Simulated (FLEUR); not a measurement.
# NbRu: energy against a fixed spin moment

How stiff is the moment of NbRu, and are there other minima?

Program: FLEUR MaX-R8.1. Level of theory: PBE; all-electron FLAPW, Dirac cores, scalar-relativistic bands. Results are calculated unless marked as measured.

## 1. Set-up

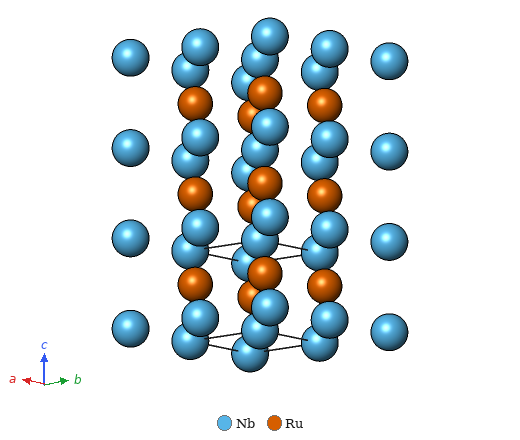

Start, viewed from a free direction; niobium blue, ruthenium orange. 2×2×3 cells are drawn. Some periodic images of atoms are drawn too.

As a file:

```xyz
2
Lattice="3.1840 0.0000 0.0000 0.0000 3.1840 0.0000 0.0000 0.0000 3.1840" Properties=species:S:1:pos:R:3 pbc="T T T"
Nb    0.0000    0.0000    0.0000
Ru    1.5920    1.5920    1.5920
```

## 2. The free run

The free run tells which range of moments is worth scanning.

inpgen writes inp.xml from crystal.txt; cutoffs, mixing, functional, smearing and local orbitals are then set in the file. The k list default-1 (kpts.xml, not shown) is a Γ-centred 8×8×8 mesh; where the ranks do not divide the number of points, some are split in two of half the weight.

inp.xml

```
<?xml version="1.0" encoding="UTF-8" standalone="no"?>
<fleurInput fleurInputVersion="0.39">
   <comment>
      NbRu
   </comment>
   <calculationSetup>
      <cutoffs Kmax="3.6" Gmax="10.8" GmaxXC="10.8" numbands="0"/>
      <scfLoop itmax="90" minDistance="0.00002" maxIterBroyd="15" imix="Anderson" alpha="0.05" precondParam="0.0" spinf="2.0" sdNocoIR="T"/>
      <coreElectrons ctail="T" frcor="F" kcrel="0" coretail_lmax="0"/>
      <xcFunctional name="pbe" relativisticCorrections="F"/>
      <magnetism jspins="2"/>
      <soc l_soc="F" theta="0.0" phi="0.0" spav="F"/>
      <expertModes spex="0" secvar="F"/>
      <geometryOptimization l_f="F" forcealpha="1.0" forcemix="BFGS" epsdisp="0.00001" epsforce="0.00001"/>
      <ldaU l_linMix="F" mixParam="0.05" spinf="1.0"/>
   </calculationSetup>
   <cell>
      <bzIntegration valenceElectrons="27.0" mode="hist" fermiSmearingEnergy="0.00293995">
         <kPointListSelection listName="default-1"/>
         <xi:include xmlns:xi="http://www.w3.org/2001/XInclude" href="kpts.xml"> </xi:include>
      </bzIntegration>
      <xi:include xmlns:xi="http://www.w3.org/2001/XInclude" href="sym.xml"> </xi:include>
      <bulkLattice scale="1.0">
         <bravaisMatrix>
            <row-1>    6.0168879807264002     0.0000000000000000     0.0000000000000000</row-1>
            <row-2>    0.0000000000000000     6.0168879807264002     0.0000000000000000</row-2>
            <row-3>    0.0000000000000000     0.0000000000000000     6.0168879807264002</row-3>
         </bravaisMatrix>
      </bulkLattice>
   </cell>
   <atomSpecies>
      <species name="Niobium (N1.000" element="Nb" atomicNumber="41">
         <mtSphere radius="2.54" gridPoints="839" logIncrement="0.015"/>
         <atomicCutoffs lmax="10" lnonsphr="8"/>
         <electronConfig flipSpins="F">
            <coreConfig>(1s1/2) (2s1/2) (2p1/2) (2p3/2) (3s1/2) (3p1/2) (3p3/2) (3d3/2) (3d5/2)</coreConfig>
            <valenceConfig>(4s1/2) (4p1/2) (4p3/2) (5s1/2) (4d3/2) (4d5/2)</valenceConfig>
            <stateOccupation state="(5s1/2)" spinUp="0.5" spinDown="0.5"/>
            <stateOccupation state="(4d3/2)" spinUp="0.8" spinDown="0.8"/>
            <stateOccupation state="(4d5/2)" spinUp="1.7" spinDown="0.7"/>
         </electronConfig>
         <energyParameters s="5" p="5" d="4" f="4"/>
         <lo type="SCLO" l="0" n="4" eDeriv="0"/>
         <lo type="SCLO" l="1" n="4" eDeriv="0"/>
      </species>
      <species name="Ruthenium 1.501" element="Ru" atomicNumber="44">
         <mtSphere radius="2.54" gridPoints="839" logIncrement="0.015"/>
         <atomicCutoffs lmax="10" lnonsphr="8"/>
         <electronConfig flipSpins="F">
            <coreConfig>(1s1/2) (2s1/2) (2p1/2) (2p3/2) (3s1/2) (3p1/2) (3p3/2) (4s1/2) (3d3/2) (3d5/2)</coreConfig>
            <valenceConfig>(4p1/2) (4p3/2) (5s1/2) (4d3/2) (4d5/2)</valenceConfig>
            <stateOccupation state="(5s1/2)" spinUp="0.5" spinDown="0.5"/>
            <stateOccupation state="(4d3/2)" spinUp="1.4" spinDown="1.4"/>
            <stateOccupation state="(4d5/2)" spinUp="2.8505" spinDown="1.3495"/>
         </electronConfig>
         <energyParameters s="5" p="5" d="4" f="4"/>
         <lo type="SCLO" l="1" n="4" eDeriv="0"/>
      </species>
   </atomSpecies>
   <atomGroups>
      <atomGroup species="Niobium (N1.000">
         <relPos label="                   1">.0000000000 .0000000000 .0000000000</relPos>
         <force calculate="T" relaxXYZ="TTT"/>
      </atomGroup>
      <atomGroup species="Ruthenium 1.501">
         <relPos label="                   2">1.000/2.000 1.000/2.000 1.000/2.000</relPos>
         <force calculate="T" relaxXYZ="TTT"/>
      </atomGroup>
   </atomGroups>
   <output dos="F" band="F" slice="F">
      <bandDOS minEnergy="-.5*Htr" maxEnergy="0.5*Htr" sigma="0.015" storeEVData="T"/>
      <plotting iplot="0" polar="F">
         <plot TwoD="T" vec1="  1.0  0.0  0.0" vec2="  0.0  1.0  0.0" vec3="  0.0  0.0  1.0" zero="  0.0  0.0  0.0" file="plot"/>
      </plotting>
      <moessbauerParams electricFieldGradient="F" isomerShift="F" coreHyperfine="F" valenceHyperfine="F"/>
   </output>
</fleurInput>
```

crystal.txt

```
NbRu
&input film=F cartesian=F /
3.18400000000  0.00000000000  0.00000000000
0.00000000000  3.18400000000  0.00000000000
0.00000000000  0.00000000000  3.18400000000
1.8897261246
1.0 1.0 1.0

2
41 0.00000000000  0.00000000000  0.00000000000 : 1.000
44 0.50000000000  0.50000000000  0.50000000000 : 1.501

&kpt div1=8 div2=8 div3=8 gamma=T /
```

On the command line:

```sh
$ OMP_NUM_THREADS=1 inpgen -f crystal.txt > inpgen.log  # inp.xml is then edited as shown
$ OMP_NUM_THREADS=1 mpirun -n 4 fleur_MPI > fleur.log
```

The log of the run:

```text
Welcome to FLEUR        (www.flapw.de)
      MaX-Release 8.1          (www.max-centre.eu)

 ========== k-point set info ==========
 Selected k-point list: default-1
 k-point list type: mesh
 0 x 0 x 0
 Number of k points: 36

 ------------Calculation Setup---------------------------
 Number of MPI-tasks      :            4
 Number of PE/node        :            4
 Number of OMP-threads    :            1
 k-points in parallel     :            4
 pe's per k-point         :            1
 No of k-point loops      :            9
 Eigenvalue solver        :       lapack
 Number of basis functions:          192
 Approximate size of matrices (H+S) per k-point:         0.001 GB
 --------------------------------------------------------
 Iteration:     1   Distance:      15.20888236 me/bohr^3
 Iteration:     2   Distance:      13.99972927 me/bohr^3
 Iteration:     3   Distance:       7.95874651 me/bohr^3
 Iteration:     4   Distance:       7.15143134 me/bohr^3
 Iteration:     5   Distance:      10.13588607 me/bohr^3
 Iteration:     6   Distance:       8.14726761 me/bohr^3
 Iteration:     7   Distance:       3.07680578 me/bohr^3
 Iteration:     8   Distance:       1.29209015 me/bohr^3
 Iteration:     9   Distance:       0.92613703 me/bohr^3
 Iteration:    10   Distance:       0.96455027 me/bohr^3
[... 17 iterations left out ...]
 Iteration:    28   Distance:       0.00151927 me/bohr^3
 Iteration:    29   Distance:       0.00030437 me/bohr^3
 Iteration:    30   Distance:       0.00030170 me/bohr^3
 Iteration:    31   Distance:       0.00029608 me/bohr^3
 Iteration:    32   Distance:       0.00024493 me/bohr^3
 Iteration:    33   Distance:       0.00015179 me/bohr^3
 Iteration:    34   Distance:       0.00010037 me/bohr^3
 Iteration:    35   Distance:       0.00009164 me/bohr^3
 Iteration:    36   Distance:       0.00003138 me/bohr^3
 Iteration:    37   Distance:       0.00001341 me/bohr^3

 ********************************************************************
 Run finished successfully
 Stop message:
   all done
 ********************************************************************

--- out.xml (last complete iteration) ---
<iteration numberForCurrentRun="   37" overallNumber="   37">
         [... left out ...]
         <bandgap value="0.0093634543" units="eV"/>
         <sumValenceSingleParticleEnergies value="-8.5633857577" units="Htr"/>
         <FermiEnergy value="0.5011571688" units="Htr"/>
         <valenceDensity>
            <mtCharges spin="1">
               <mtCharge atomType="1" total="5.5396685" s="1.1456473" p="3.0964846" d="1.2607748" f="0.0298008"/>
               <mtCharge atomType="2" total="6.4567258" s="0.2156879" p="3.1731051" d="3.0413543" f="0.0215308"/>
            </mtCharges>
            <mtCharges spin="2">
               <mtCharge atomType="1" total="5.5396699" s="1.1456474" p="3.0964847" d="1.2607761" f="0.0298008"/>
               <mtCharge atomType="2" total="6.4567263" s="0.2156880" p="3.1731052" d="3.0413547" f="0.0215308"/>
            </mtCharges>
            <spinDependentCharge spin="1" total="13.4999989" interstitial="1.5036046" mtSpheres="11.9963943"/>
            <spinDependentCharge spin="2" total="13.5000011" interstitial="1.5036050" mtSpheres="11.9963961"/>
            <totalCharge value="27.0000000000"/>
         </valenceDensity>
         [... left out ...]
         <allElectronCharges>
            <spinDependentCharge spin="1" total="42.4999988" interstitial="1.5047385" mtSpheres="40.9952604"/>
            <spinDependentCharge spin="2" total="42.5000011" interstitial="1.5047389" mtSpheres="40.9952622"/>
            <totalCharge value="84.9999999734"/>
         </allElectronCharges>
         <magneticMomentsInMTSpheres units="muBohr">
            <globalMagMoment atomType="1" vec="0.00000   0.00000   0.00000"/>
            <localMagMoment atomType="1" vec="0.00000   0.00000   0.00000"/>
            <globalMagMoment atomType="2" vec="0.00000   0.00000   0.00000"/>
            <localMagMoment atomType="2" vec="0.00000   0.00000   0.00000"/>
         </magneticMomentsInMTSpheres>
         <moessbauerParams unitsHFF="kG" unitsIS="e/bohr^3" unitsEFG="Htr/bohr^2">
         </moessbauerParams>
         <totalEnergy value="    -8352.3426770244" units="Htr">
            <sumOfEigenvalues value="    -4958.6970464402">
               <coreElectrons value="-4950.1336606825"/>
               <valenceElectrons value="-8.5633857577"/>
            </sumOfEigenvalues>
            <densityCoulombPotentialIntegral value="-13298.9173556870"/>
            <densityEffectivePotentialIntegral value="-13628.6510188171"/>
            <chargeDenXCDenIntegral value="-252.9310368359"/>
            <FockExchangeEnergyValence value="0.0000000000"/>
            <FockExchangeEnergyCore value="0.0000000000"/>
            <atomTypeDependentContributions atomType="1">
               <electronNucleiInteractionDifferentMTs value="4601.3971999184"/>
               <MadelungTerm value="-23.8056624716"/>
            </atomTypeDependentContributions>
            <atomTypeDependentContributions atomType="2">
               <electronNucleiInteractionDifferentMTs value="5475.2479497719"/>
               <MadelungTerm value="-19.4561225599"/>
            </atomTypeDependentContributions>
            <tkbTimesEntropy value="0.0026774227"/>
            <freeEnergy value="-8352.3453544471"/>
            <extrapolationTo0K value="-8352.3440157357"/>
         </totalEnergy>
         <densityConvergence units="me/bohr^3">
            <chargeDensity spin="1" distance="0.0000068482"/>
            <chargeDensity spin="2" distance="0.0000077108"/>
            <overallChargeDensity distance="0.0000057277"/>
            <spinDensity distance="0.0000134128"/>
         </densityConvergence>
      </iteration>
```

Run time: 17 s. Hardware: 4 MPI ranks of Intel Xeon 6975P-C (Granite Rapids), shared host; peak memory 0.26 GiB.

The spin moment in the muffin-tin sphere vanishes on all atoms.

Read from the output:

- free energy: -227278.8955 eV
- program's band gap on this mesh (in a metal only a level spacing): 0.009363 eV
- final state: non-magnetic

After 37 cycles the seed has died away: no moment is left.

## 3. No spin polarisation

inp.xml: that of step 2 with these lines changed.

```diff
@@ -10,3 +10,3 @@
       <xcFunctional name="pbe" relativisticCorrections="F"/>
-      <magnetism jspins="2"/>
+      <magnetism jspins="1"/>
       <soc l_soc="F" theta="0.0" phi="0.0" spav="F"/>
@@ -31,3 +31,3 @@
    <atomSpecies>
-      <species name="Niobium (N1.000" element="Nb" atomicNumber="41">
+      <species name="Niobium (Nb)" element="Nb" atomicNumber="41">
          <mtSphere radius="2.54" gridPoints="839" logIncrement="0.015"/>
@@ -37,5 +37,5 @@
             <valenceConfig>(4s1/2) (4p1/2) (4p3/2) (5s1/2) (4d3/2) (4d5/2)</valenceConfig>
-            <stateOccupation state="(5s1/2)" spinUp="0.5" spinDown="0.5"/>
-            <stateOccupation state="(4d3/2)" spinUp="0.8" spinDown="0.8"/>
-            <stateOccupation state="(4d5/2)" spinUp="1.7" spinDown="0.7"/>
+            <stateOccupation state="(5s1/2)" spinUp="0.500000" spinDown="0.500000"/>
+            <stateOccupation state="(4d3/2)" spinUp="0.800000" spinDown="0.800000"/>
+            <stateOccupation state="(4d5/2)" spinUp="1.200000" spinDown="1.200000"/>
          </electronConfig>
@@ -45,3 +45,3 @@
       </species>
-      <species name="Ruthenium 1.501" element="Ru" atomicNumber="44">
+      <species name="Ruthenium (Ru)" element="Ru" atomicNumber="44">
          <mtSphere radius="2.54" gridPoints="839" logIncrement="0.015"/>
@@ -51,5 +51,5 @@
             <valenceConfig>(4p1/2) (4p3/2) (5s1/2) (4d3/2) (4d5/2)</valenceConfig>
-            <stateOccupation state="(5s1/2)" spinUp="0.5" spinDown="0.5"/>
-            <stateOccupation state="(4d3/2)" spinUp="1.4" spinDown="1.4"/>
-            <stateOccupation state="(4d5/2)" spinUp="2.8505" spinDown="1.3495"/>
+            <stateOccupation state="(5s1/2)" spinUp="0.500000" spinDown="0.500000"/>
+            <stateOccupation state="(4d3/2)" spinUp="1.400000" spinDown="1.400000"/>
+            <stateOccupation state="(4d5/2)" spinUp="2.100000" spinDown="2.100000"/>
          </electronConfig>
@@ -60,3 +60,3 @@
    <atomGroups>
-      <atomGroup species="Niobium (N1.000">
+      <atomGroup species="Niobium (Nb)">
          <relPos label="                   1">.0000000000 .0000000000 .0000000000</relPos>
@@ -64,3 +64,3 @@
       </atomGroup>
-      <atomGroup species="Ruthenium 1.501">
+      <atomGroup species="Ruthenium (Ru)">
          <relPos label="                   2">1.000/2.000 1.000/2.000 1.000/2.000</relPos>
```

crystal.txt: that of step 2 with these lines changed.

```diff
@@ -9,4 +9,4 @@
 2
-41 0.00000000000  0.00000000000  0.00000000000 : 1.000
-44 0.50000000000  0.50000000000  0.50000000000 : 1.501
+41 0.00000000000  0.00000000000  0.00000000000
+44 0.50000000000  0.50000000000  0.50000000000
```

The log of the run:

```text
[banner, memory and clock lines left out]
Welcome to FLEUR        (www.flapw.de)
      MaX-Release 8.1          (www.max-centre.eu)

 ========== k-point set info ==========
 Selected k-point list: default-1
 k-point list type: mesh
 0 x 0 x 0
 Number of k points: 36

 [... set-up left out ...]
 Iteration:     1   Distance:      15.29014539 me/bohr^3
 Iteration:     2   Distance:      14.14458126 me/bohr^3
 Iteration:     3   Distance:       8.80156032 me/bohr^3
 Iteration:     4   Distance:       5.22214307 me/bohr^3
 Iteration:     5   Distance:       5.26018875 me/bohr^3
 Iteration:     6   Distance:       1.70344092 me/bohr^3
 Iteration:     7   Distance:       1.45728567 me/bohr^3
 Iteration:     8   Distance:       0.24363437 me/bohr^3
[... lines left out ...]
 Iteration:    13   Distance:       0.00440070 me/bohr^3
 Iteration:    14   Distance:       0.00031360 me/bohr^3
 Iteration:    15   Distance:       0.00009868 me/bohr^3
 Iteration:    16   Distance:       0.00005229 me/bohr^3
 Iteration:    17   Distance:       0.00002120 me/bohr^3
 Iteration:    18   Distance:       0.00000899 me/bohr^3

 ********************************************************************
 Run finished successfully
 Stop message:
   all done
 ********************************************************************

--- out.xml (last complete iteration) ---
<iteration numberForCurrentRun="   18" overallNumber="   18">
         [... left out ...]
         <bandgap value="0.0093648281" units="eV"/>
         <sumValenceSingleParticleEnergies value="-8.5633858466" units="Htr"/>
         <FermiEnergy value="0.5011571669" units="Htr"/>
         [... left out ...]
         <totalEnergy value="    -8352.3426770270" units="Htr">
            <sumOfEigenvalues value="    -4958.6970452979">
               <coreElectrons value="-4950.1336594513"/>
               <valenceElectrons value="-8.5633858466"/>
            </sumOfEigenvalues>
         [... left out ...]
            <freeEnergy value="-8352.3453544498"/>
            <extrapolationTo0K value="-8352.3440157384"/>
         </totalEnergy>
         <densityConvergence units="me/bohr^3">
            <chargeDensity spin="1" distance="0.0000089898"/>
         </densityConvergence>
      </iteration>
```

Run time: 6.3 s. Hardware: 4 MPI ranks; peak memory 0.2 GiB; 25 s of CPU time.

This step gave:

| Quantity | Value |
| --- | --- |
| free energy | -227278.8955 eV |
| program's band gap on this mesh (in a metal only a level spacing) | 0.009365 eV |
| final state | non-magnetic (no spin polarisation) |

Its energy lies -0.0 meV a cell from the free run's.

(Continued in part 2 of 2.)

[Logs and program files are shortened in this print: banners, set-up blocks, solver, clock and traceback lines can be left out without a mark of their own.]

[Logs are printed without paths, hosts, clocks, repeated set-up lines and the standing remarks that a program may print on its own settings, such as how far it seeks lower states.]

[Hosts, paths, dates, database ids (printed as entryN), source tags and the programs' standing remarks are cut or masked in the printed files.]

[Where a cell is said to come from a database of computed structures, the database is the Materials Project.]
